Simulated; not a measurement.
# Spectral function of monolayer HgBr₂

A single sheet of HgBr₂, cut from the crystal (space group P3), with relaxed atoms (a = 7.184 Å in the plane). On the left, the states along lines of the zone; on the right, cuts at fixed wave vector, each scaled to its own maximum. Computed with r²SCAN (a plane-wave cutoff of 500 eV and 3 × 3 × 1 k-points). Zero is the highest filled state on the path.

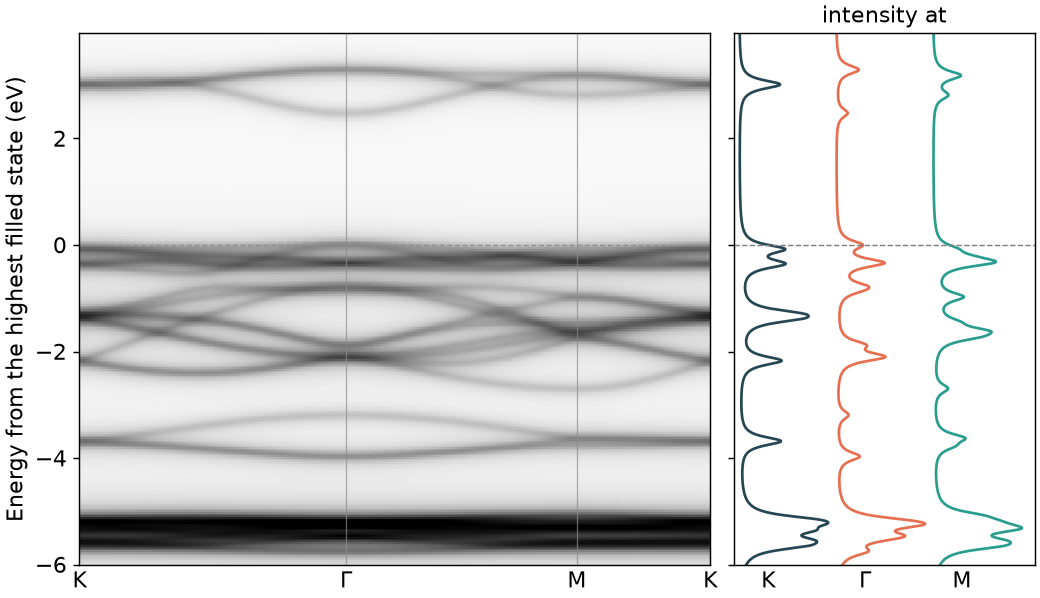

The gap on the path is 2.48 eV and direct, at Γ. Read downwards, the filled peaks at M begin at −0.32 and −0.97 eV.

For this picture levels are drawn 200 meV wide (full width at half height), and joined by number between the computed points, so a crossing can look like a narrow gap; dark means much weight. The map holds no matrix elements and no lifetime beyond the drawn width, so a measured spectrum would differ in brightness. Photoemission itself sees only the part below zero. Whether HgBr₂ takes this crystal structure at room conditions isn't tested here. Gaps from this functional are too small as a rule. Spin–orbit coupling is left out; it splits the Hg 5d level in two, over 1 eV apart.

Cost of the run (SCF, states at listed k-points, fields at the nuclei and DOS, r2SCAN, HgBr2, 9 atoms, k-mesh 3×3×1, cutoff 500 eV): 2.4 min of wall time on 4 threads of Arm Neoverse V2, shared host.
